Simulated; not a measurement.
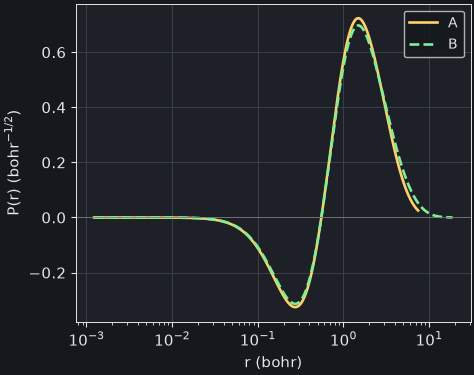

Two charge states of niobium were computed: Nb in [Kr] 4d4 5s1; Nb⁺ in [Kr] 4d4. The calculation used the in-house radial solver at this level: scalar-relativistic Kohn-Sham, PBE, spin-unpolarised, spherical densities, point nucleus.

The plot shows P(r) = r R(r) of the 4d orbital in both runs (large components where relativistic).

Assign A and B.

A is Nb⁺ in [Kr] 4d4 (⟨r⟩ = 2.06 bohr, eigenvalue −9.31 eV); B is Nb in [Kr] 4d4 5s1 (⟨r⟩ = 2.22 bohr, eigenvalue −3.04 eV). Fewer electrons screen less, so the orbital shrinks.

Timing: of two timed runs behind this, the shorter took 0.1 s of wall time and the longer 0.12 s, on one thread (processor not recorded).
